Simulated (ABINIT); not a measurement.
# Excitons of TiO2 (Rutile): kernels and approximations, part 3 of 3

How far does the k mesh set the exciton binding of TiO2 (Rutile)?

ABINIT 10.8.3; LDA and many-body steps on it, plane waves. Known limits of the many-body steps: not at the basis limit; coarse k mesh; bindings not settled in the k mesh.

So far. Step 12 (k mesh (6×6×10)): The lowest state lies at 3.265 eV, 0.174 eV under the direct gap. Step 13 (Empty states on the mesh, 8×8×12 mesh, 36 bands): On this mesh the gap is 1.836 eV.

### 14. k mesh (8×8×12)

This step: Bethe-Salpeter equation on LDA with a scissors shift, plane waves, norm-conserving pseudopotentials.

Contents of run.abi:

```
acell 3*1.0 Angstrom
rprim 
  4.592200000000 0.000000000000 0.000000000000
  0.000000000000 4.592200000000 0.000000000000
  0.000000000000 0.000000000000 2.957400000000
ntypat 2
znucl 22 8
natom 6
typat 1 1 2 2 2 2
xred 
  0.000000000000 0.000000000000 0.000000000000
  0.500000000000 0.500000000000 0.500000000000
  0.304960000000 0.304960000000 0.000000000000
  0.195040000000 0.804960000000 0.500000000000
  0.695040000000 0.695040000000 0.000000000000
  0.804960000000 0.195040000000 0.500000000000
pp_dirpath "pseudos"
pseudos "Ti.upf, O.upf"
ecut 38
ngkpt 8 8 12
nshiftk 1
shiftk 0 0 0
kptopt 1
chksymbreak 0
istwfk *1
occopt 1
irdwfk 1
optdriver 99
bs_calctype 1
mbpt_sciss 1.603 eV
bs_loband 23
nband 25
bs_exchange_term 1
bs_coulomb_term 21
bs_coupling 0
bs_algorithm 1
bs_freq_mesh 0 6 0.05 eV
zcut 0.1 eV
ecuteps 3
ecutwfn 19
inclvkb 2
mdf_epsinf 8.93
irdden 1
indata_prefix "in"
outdata_prefix "out"
tmpdata_prefix "tmp"
```

Run with:

```bash
> OMP_NUM_THREADS=1 mpirun -n 4 abinit run.abi > log
```

Numbers of over 12 decimals in the logs are rounded to 6 here.

What it wrote:

```text
.Version 10.8.3 of ABINIT. v10.8.2 released Aug 2026.

 Symmetries : space group P4_2/m n m (#136); Bravais tP (primitive tetrag.)
[... echo of the input left out ...]
== DATASET  1 ==================================================================
-   mpi_nproc: 4, omp_nthreads: 1 (-1 if OMP is not activated)

--- !DatasetInfo
iteration_state: {dtset: 1, }
dimensions: {natom: 6, nkpt: 105, mband: 25, nsppol: 1, nspinor: 1, nspden: 1, mpw: 1684, }
cutoff_energies: {ecut:  19.0, pawecutdg:  -1.0, }
[...]
Writing KS-RPA macroscopic dielectric function without local fields to file: out_RPA_NLF_MDF
 Writing GW-RPA macroscopic dielectric function without local fields to file: out_GW_NLF_MDF
 Writing EXC Macroscopic dielectric function to file: out_EXC_MDF

== END DATASET(S) ==============================================================
================================================================================

 -outvars: echo values of variables after computation  --------
           etotal      0.0000000000E+00
            nband          25
             nkpt         105
          spgroup         136
 [... the other variables as echoed above ...]

 Calculation completed.
```

Run time: 98 s. Hardware: 4 MPI ranks of Arm Neoverse V1, shared host; peak memory 1.9 GiB; 6.5 min of CPU time.

This step gave:

```yaml
direct_gap_of_the_transition_levels: 3.439 eV
transitions_in_the_window: 1536
first_strong_exciton_over_a_fiftieth_of_the_strongest_listed: 3.449 eV
lowest_state: 3.296 eV
binding_of_the_lowest_state_below_the_direct_gap: 0.1431 eV
coulomb_term_of_one_mesh_cell: 0.1262 eV
```

The binding is 1.1 times the screened Coulomb term of one mesh cell (0.13 eV), so it is not shown settled.

The lowest state lies at 3.296 eV, 0.143 eV under the direct gap.

The window of bands is narrower than in the first exciton run, so this row is not like for like with it.

### 15. Empty states on the mesh, 8×8×14 mesh, 36 bands

This step: DFT, LDA, plane waves, norm-conserving pseudopotentials.

Edit run.abi of step 14 so:

```diff
@@ -19,3 +19,3 @@
 ecut 38
-ngkpt 8 8 12
+ngkpt 8 8 14
 nshiftk 1
@@ -24,21 +24,10 @@
 chksymbreak 0
+iscf -2
+irdden 1
 istwfk *1
-occopt 1
-irdwfk 1
-optdriver 99
-bs_calctype 1
-mbpt_sciss 1.603 eV
-bs_loband 23
-nband 25
-bs_exchange_term 1
-bs_coulomb_term 21
-bs_coupling 0
-bs_algorithm 1
-bs_freq_mesh 0 6 0.05 eV
-zcut 0.1 eV
-ecuteps 3
-ecutwfn 19
-inclvkb 2
-mdf_epsinf 8.93
-irdden 1
+nband 36
+nbdbuf 4
+tolwfr 1e-09
+nstep 60
+prtvol 0
 indata_prefix "in"
```

What it wrote:

```text
.Version 10.8.3 of ABINIT. v10.8.2 released Aug 2026.

 Symmetries : space group P4_2/m n m (#136); Bravais tP (primitive tetrag.)
[... echo of the input left out ...]
== DATASET  1 ==================================================================
-   mpi_nproc: 4, omp_nthreads: 1 (-1 if OMP is not activated)

--- !DatasetInfo
iteration_state: {dtset: 1, }
dimensions: {natom: 6, nkpt: 120, mband: 36, nsppol: 1, nspinor: 1, nspden: 1, mpw: 4748, }
cutoff_energies: {ecut:  38.0, pawecutdg:  -1.0, }
[...]
0.05131    0.09788    0.09788    0.11941    0.16686    0.17616    0.17616    0.19299
   0.26046    0.27087    0.28073    0.28421    0.28421    0.35810    0.36264    0.43945
   0.43945    0.47337    0.47859    0.61255
 prteigrs : prtvol=0 or 1, do not print more k-points.

== END DATASET(S) ==============================================================
================================================================================

 -outvars: echo values of variables after computation  --------
            nband          36
             nkpt         120
          spgroup         136
 [... the other variables as echoed above ...]

 Calculation completed.
```

Elapsed: 1.8 min, on 4 MPI ranks; peak memory 0.57 GiB; 7.2 min of CPU time.

This step gave:

```
gap                                                           : 1.836 eV
k of the valence top                                          : 0, 0, 0
k of the conduction bottom                                    : 0, 0, 0
least direct gap                                              : 1.836 eV
k points computed                                             : 120
lowest point of the top converged band, above the valence top : 5.055 eV
```

On this mesh the gap is 1.836 eV.

### 16. k mesh (8×8×14)

This step: Bethe-Salpeter equation on LDA with a scissors shift, plane waves, norm-conserving pseudopotentials.

Edit run.abi of step 15 so:

```diff
@@ -24,10 +24,21 @@
 chksymbreak 0
-iscf -2
+istwfk *1
+occopt 1
+irdwfk 1
+optdriver 99
+bs_calctype 1
+mbpt_sciss 1.603 eV
+bs_loband 23
+nband 25
+bs_exchange_term 1
+bs_coulomb_term 21
+bs_coupling 0
+bs_algorithm 1
+bs_freq_mesh 0 6 0.05 eV
+zcut 0.1 eV
+ecuteps 3
+ecutwfn 19
+inclvkb 2
+mdf_epsinf 8.93
 irdden 1
-istwfk *1
-nband 36
-nbdbuf 4
-tolwfr 1e-09
-nstep 60
-prtvol 0
 indata_prefix "in"
```

What it wrote:

```text
.Version 10.8.3 of ABINIT. v10.8.2 released Aug 2026.

 Symmetries : space group P4_2/m n m (#136); Bravais tP (primitive tetrag.)
[... echo of the input left out ...]
== DATASET  1 ==================================================================
-   mpi_nproc: 4, omp_nthreads: 1 (-1 if OMP is not activated)

--- !DatasetInfo
iteration_state: {dtset: 1, }
dimensions: {natom: 6, nkpt: 120, mband: 25, nsppol: 1, nspinor: 1, nspden: 1, mpw: 1684, }
cutoff_energies: {ecut:  19.0, pawecutdg:  -1.0, }
[...]
Writing KS-RPA macroscopic dielectric function without local fields to file: out_RPA_NLF_MDF
 Writing GW-RPA macroscopic dielectric function without local fields to file: out_GW_NLF_MDF
 Writing EXC Macroscopic dielectric function to file: out_EXC_MDF

== END DATASET(S) ==============================================================
================================================================================

 -outvars: echo values of variables after computation  --------
           etotal      0.0000000000E+00
            nband          25
             nkpt         120
          spgroup         136
 [... the other variables as echoed above ...]

 Calculation completed.
```

The job ended after 2.2 min (4 MPI ranks; peak memory 2.1 GiB; 8.8 min of CPU time).

This step gave:

```
direct gap of the transition levels                            : 3.439 eV
transitions in the window                                      : 1792
first strong exciton (over a fiftieth of the strongest listed) : 3.455 eV
lowest state                                                   : 3.302 eV
binding of the lowest state below the direct gap               : 0.1366 eV
Coulomb term of one mesh cell                                  : 0.1198 eV
```

The binding is 1.1 times the screened Coulomb term of one mesh cell (0.12 eV), so it is not shown settled.

The lowest state lies at 3.302 eV, 0.137 eV under the direct gap.

Mean over the three Cartesian directions of q; broadening 0.1 eV; transition window only. Limits: finite bands, cutoff and mesh; exciton not shown settled in the k mesh. ε₂ against photon energy; read off at these points:

| photon energy (eV) | BSE | no electron-hole interaction | Kohn-Sham, no shift |
| --- | --- | --- | --- |
| 0.000 | 0 | 0 | 0 |
| 0.250 | 0.00237 | 0.0019 | 0.00703 |
| 0.500 | 0.00477 | 0.00393 | 0.0147 |
| 0.750 | 0.00747 | 0.00607 | 0.0238 |
| 1.000 | 0.0104 | 0.00843 | 0.0355 |
| 1.250 | 0.0139 | 0.0112 | 0.0518 |
| 1.500 | 0.0182 | 0.0144 | 0.0768 |
| 1.750 | 0.0235 | 0.0183 | 0.121 |
| 2.000 | 0.0305 | 0.0233 | 0.225 |
| 2.250 | 0.0401 | 0.0299 | 0.497 |
| 2.500 | 0.0540 | 0.0389 | 1.52 |
| 2.750 | 0.0755 | 0.0517 | 4.58 |
| 2.900 | 0.0949 | 0.0625 | 7.19 |
| 3.000 | 0.112 | 0.0715 | 6.24 |
| 3.250 | 0.187 | 0.105 | 4.21 |
| 3.500 | 0.398 | 0.174 | 3.12 |
| 3.750 | 1.15 | 0.347 | 1.42 |
| 4.000 | 3.76 | 0.913 | 0.759 |
| 4.200 | 6.68 | 2.09 | 0.321 |
| 4.250 | 6.64 | 2.63 | 0.266 |
| 4.500 | 3.82 | 7.16 | 0.132 |
| 4.750 | 4.03 | 4.50 | 0.0822 |
| 5.000 | 1.76 | 4.35 | 0.0579 |
| 5.250 | 0.892 | 1.88 | 0.0432 |
| 5.500 | 0.513 | 0.896 | 0.0335 |
| 5.750 | 0.184 | 0.421 | 0.0267 |

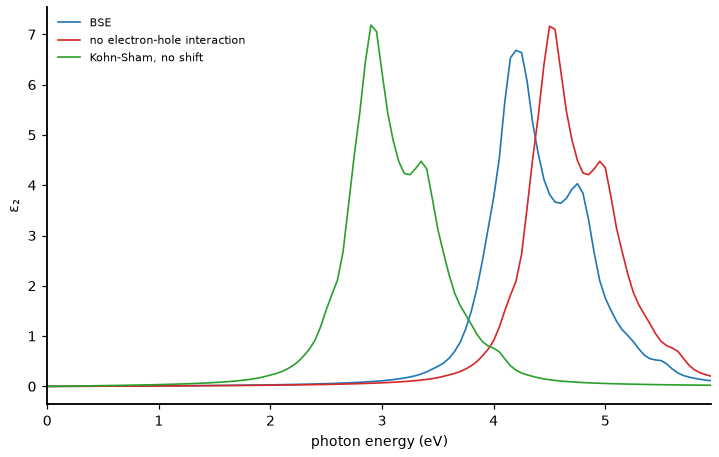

ε₂ against photon energy.

The window of bands is narrower than in the first exciton run, so this row is not like for like with it.

### 17. Triplet (no exchange term)

Edit run.abi of step 16 so:

```diff
@@ -19,3 +19,3 @@
 ecut 38
-ngkpt 8 8 14
+ngkpt 4 4 4
 nshiftk 1
@@ -30,6 +30,6 @@
 mbpt_sciss 1.603 eV
-bs_loband 23
-nband 25
-bs_exchange_term 1
-bs_coulomb_term 21
+bs_loband 19
+nband 30
+bs_exchange_term 0
+bs_coulomb_term 11
 bs_coupling 0
@@ -41,4 +41,3 @@
 inclvkb 2
-mdf_epsinf 8.93
-irdden 1
+irdscr 1
 indata_prefix "in"
```

What it wrote:

```text
.Version 10.8.3 of ABINIT. v10.8.2 released Aug 2026.

 Symmetries : space group P4_2/m n m (#136); Bravais tP (primitive tetrag.)
[... echo of the input left out ...]
== DATASET  1 ==================================================================
-   mpi_nproc: 4, omp_nthreads: 1 (-1 if OMP is not activated)

--- !DatasetInfo
iteration_state: {dtset: 1, }
dimensions: {natom: 6, nkpt: 18, mband: 30, nsppol: 1, nspinor: 1, nspden: 1, mpw: 1680, }
cutoff_energies: {ecut:  19.0, pawecutdg:  -1.0, }
[...]
Writing KS-RPA macroscopic dielectric function without local fields to file: out_RPA_NLF_MDF
 Writing GW-RPA macroscopic dielectric function without local fields to file: out_GW_NLF_MDF
 Writing EXC Macroscopic dielectric function to file: out_EXC_MDF

== END DATASET(S) ==============================================================
================================================================================

 -outvars: echo values of variables after computation  --------
           etotal      0.0000000000E+00
            nband          30
             nkpt          18
          spgroup         136
 [... the other variables as echoed above ...]

 Calculation completed.
```

Elapsed: 2.8 min, on 4 MPI ranks; peak memory 0.6 GiB.

The lowest triplet lies at 3.141 eV; without spin-orbit coupling triplets are dark, so no spectrum is read.

### 18. Negative scissors

Edit run.abi of step 17 so:

```diff
@@ -29,6 +29,6 @@
 bs_calctype 1
-mbpt_sciss 1.603 eV
-bs_loband 19
-nband 30
-bs_exchange_term 0
+mbpt_sciss -3.0 eV
+bs_loband 22
+nband 27
+bs_exchange_term 1
 bs_coulomb_term 11
@@ -36,4 +36,4 @@
 bs_algorithm 1
-bs_freq_mesh 0 6 0.05 eV
-zcut 0.1 eV
+bs_freq_mesh 0 2 0.05 eV
+zcut 0.15 eV
 ecuteps 3
```

What it wrote:

```text
.Version 10.8.3 of ABINIT. v10.8.2 released Aug 2026.

 Symmetries : space group P4_2/m n m (#136); Bravais tP (primitive tetrag.)
================================================================================
 Values of the parameters that define the memory need of the present run
     intxc =       0    ionmov =       0      iscf =       7    lmnmax =       6
     lnmax =       6     mgfft =      36  mpssoang =       3    mqgrid =    3001
     natom =       6  nloc_mem =       1    nspden =       1   nspinor =       1
    nsppol =       1      nsym =      16    n1xccc =    2501    ntypat =       2
    occopt =       1   xclevel =       1
-    mband =          27        mffmem =           1         mkmem =           5
       mpw =        1680          nfft =       31104          nkpt =          18
================================================================================
  Rough estimation (10% accuracy) of disk space for files :
================================================================================

--------------------------------------------------------------------------------
------------- Echo of variables that govern the present computation ------------
--------------------------------------------------------------------------------
 -outvars: echo values of preprocessed input variables --------
            acell      1.8897261259E+00  1.8897261259E+00  1.8897261259E+00 Bohr

     bs_algorithm           1
     bs_freq_mesh      0.00000000E+00  7.34986444E-02  1.83746611E-03 Hartree
        bs_loband          22
      chksymbreak           0
             ecut      1.90000000E+01 Hartree
          ecuteps      3.00000000E+00 Hartree
          ecutwfn      1.90000000E+01 Hartree
-          fftalg         312
           irdscr           1
[...]
Highest occupied state                  24
 Lowest unoccupied state                 25
 Highest unoccupied state                27
 Minimum frequency [eV]           Emin    =   0.00
 Maximum frequency [eV]           Emax    =   2.00
 Frequency step [eV]              dE      =   0.05
 Lorentzian broadening [eV]       eta     =   0.15
 RPA L0 with KS energies and KS wavefunctions
 Scissors operator energy [eV] =         -3.00
 Local fields effects (v term) included
 Excitonic effects (W term) included
 Full W_GG' included
 W is read from an external SCR file
 Resonant-only calculation (Hermitian case)

 Calculating epsilon_Macro(q-->0,w), along the following directions:
 q = (  1.381147  0.000000  0.000000) [r.l.u.]
 q = (  0.000000  1.381147  0.000000) [r.l.u.]
 q = (  0.000000  0.000000  0.889465) [r.l.u.]
 q = (  1.381147  0.000000  0.000000) [r.l.u.]
 q = (  0.000000  1.381147  0.000000) [r.l.u.]
 q = (  0.000000  0.000000  0.889465) [r.l.u.]
 Number of electrons calculated from density =   47.9578; Expected =   48.0000
 average of density, n =  0.113949
 r_s =    1.2796
 omega_plasma =   32.5620 [eV]

. Writing resonant excitonic Hamiltonian on file out_BSR; file size=   0.00 [Gb].
 Direct diagonalization of the resonant excitonic Hamiltonian, Matrix size= 576
. Using LAPACK sequential version.
 Excitonic eigenvalues in eV up to n=   32
********************-973.37280-858.67439-789.99834-739.12754-688.28443-646.27244
-606.13722-597.38872-566.74246-528.91472-511.09028-479.50413-467.19061-443.51936
-429.08234-403.60904-396.66887-376.34695-359.27618-340.19984-328.68859-318.89605
-307.96728-288.89218-280.36611-272.69400-260.45640-256.30754-242.29482-232.59296

 First excitonic eigenvalue= ******* [eV]
 Last  excitonic eigenvalue= 1353.97 [eV]

--- from the log ---
in ???
#16  0xffffffffffffffff in ???
#15  0xbbb10095206f in ???
#16  0xffffffffffffffff in ???
#16  0xffffffffffffffff in ???
--------------------------------------------------------------------------

prterun noticed that process rank 1 with PID 24986 on node (host) exited on
signal 6 (Aborted).
--------------------------------------------------------------------------
```

It took 13 s on 4 MPI ranks; peak memory 0.51 GiB.

The run stopped with an error after 13 s.

The fault put into this input: negative scissors.

### 19. The runs together

Times are wall times on 4 MPI ranks of Arm Neoverse V1, shared host, good to a factor of about two.

| run | mesh | transitions | broadening (eV) | direct gap (eV) | lowest state (eV) | binding (eV) | mesh cell's term (eV) | tallest peak (eV) | height | time |
| --- | --- | --- | --- | --- | --- | --- | --- | --- | --- | --- |
| excitons | 4×4×4 | 2304 | 0.1 | 3.439 | 3.142 | 0.297 | 0.289 | 4.20 | 17.8 | 2.9 min |
| model screening | 4×4×4 | 128 | 0.1 | 3.439 | 3.171 | 0.268 | 0.289 | 4.25 | 5.73 | 5.5 s |
| k mesh (4×4×6) | 4×4×6 | 192 | 0.1 | 3.439 | 3.186 | 0.253 | 0.252 | 4.10 | 6.31 | 7.1 s |
| k mesh (6×6×8) | 6×6×8 | 576 | 0.1 | 3.439 | 3.253 | 0.186 | 0.175 | 4.20 | 6.62 | 20 s |
| k mesh (6×6×10) | 6×6×10 | 720 | 0.1 | 3.439 | 3.265 | 0.174 | 0.162 | 4.20 | 6.87 | 32 s |
| k mesh (8×8×12) | 8×8×12 | 1536 | 0.1 | 3.439 | 3.296 | 0.143 | 0.126 | 4.25 | 6.78 | 98 s |
| k mesh (8×8×14) | 8×8×14 | 1792 | 0.1 | 3.439 | 3.302 | 0.137 | 0.120 | 4.20 | 6.68 | 2.2 min |
| triplet (no exchange term) | 4×4×4 | 2304 | 0.1 | 3.439 | 3.141 | 0.298 | 0.289 | - | - | 2.8 min |

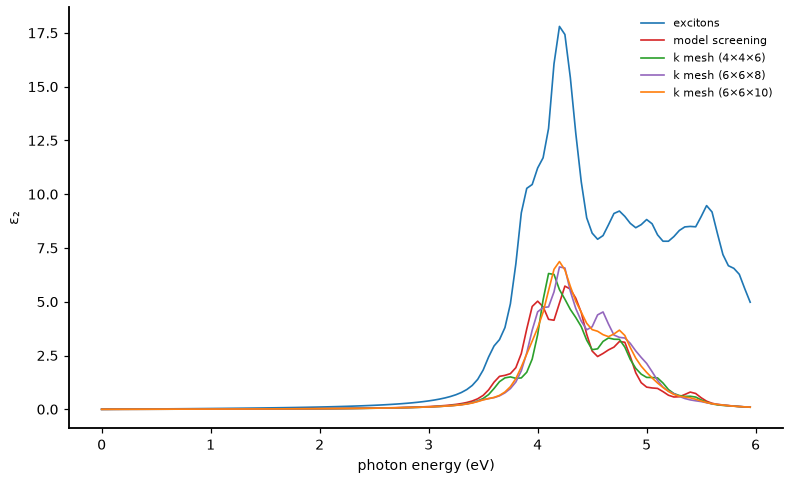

The spectra of the runs.

### 20. Summary of results

```yaml
excitons: lowest state 3.142 eV (not settled in the k mesh)
model_screening: lowest state 3.171 eV (not settled in the k mesh)
k_mesh_4x4x6: lowest state 3.186 eV (not settled in the k mesh)
k_mesh_6x6x8: lowest state 3.253 eV (not settled in the k mesh)
k_mesh_6x6x10: lowest state 3.265 eV (not settled in the k mesh)
k_mesh_8x8x12: lowest state 3.296 eV (not settled in the k mesh)
k_mesh_8x8x14: lowest state 3.302 eV (not settled in the k mesh)
triplet_no_exchange_term: lowest state 3.141 eV (not settled in the k mesh)
```

**Reading.** On the 4×4×4 mesh the lowest exciton lies at 3.142 eV, 0.297 eV below the direct gap; one cell of the mesh carries a screened Coulomb term of 0.29 eV by a cubic estimate, rough for this lattice, so this binding is not shown settled. That state is dark or weak; the first strong one lies at 3.588 eV. Bindings below are those of the lowest state. Between the two densest meshes the binding falls by 1.02 of the fall in the mesh cell's term (the screened Coulomb energy of a charge repeated on the supercell that the mesh stands for). The binding is still 1.1 times that term, so the mesh does not resolve the exciton and no limit can be drawn. Model screening, against «excitons (4×4×4)»: the lowest state moves by +0.029 eV (keys changed: bs_loband, nband, bs_coulomb_term, irdscr, mdf_epsinf and irdden). k mesh (4×4×6), against «model screening (4×4×4)»: the lowest state moves by +0.015 eV (keys changed: ngkpt). k mesh (6×6×8), against «k mesh (4×4×6)»: the lowest state moves by +0.067 eV (keys changed: ngkpt). k mesh (6×6×10), against «k mesh (6×6×8)»: the lowest state moves by +0.012 eV (keys changed: ngkpt). k mesh (8×8×12), against «k mesh (6×6×10)»: the lowest state moves by +0.031 eV (keys changed: ngkpt). k mesh (8×8×14), against «k mesh (8×8×12)»: the lowest state moves by +0.006 eV (keys changed: ngkpt). Triplet (no exchange term), against «excitons (4×4×4)»: the lowest state stays within 0.01 eV (keys changed: bs_exchange_term). Triplets are dark. Lines within a few meV of each other can be one level split by numerical noise, or distinct levels. Screening is static and electronic alone, and only transitions inside the band window count. The 4×4×4 mesh is coarse for this cell, which bears on the long-range parts of exchange and screening.

[Paths, hosts, dates, memory and timing lines, banners, echoed tables and standing remarks are left out of the program output.]

[Logs are printed without paths, hosts, clocks, repeated set-up lines and the standing remarks that a program may print on its own settings, such as how far it seeks lower states.]

[Runs of the session that timed out or met a known fault of the program may be left out.]

[Hosts, paths, dates, database ids (printed as entryN), source tags and the programs' standing remarks are cut or masked in the printed files.]

[G0W0 gaps are taken among the corrected bands and points alone; a level outside them can change the order at an edge.]

[Where the unnamed code stands beside ABINIT at settings called matched, ABINIT's density can come from a denser mesh and the files from another edition; pairs whose starting gaps differed by over 0.03 eV were left out, so agreement reads better than it is.]
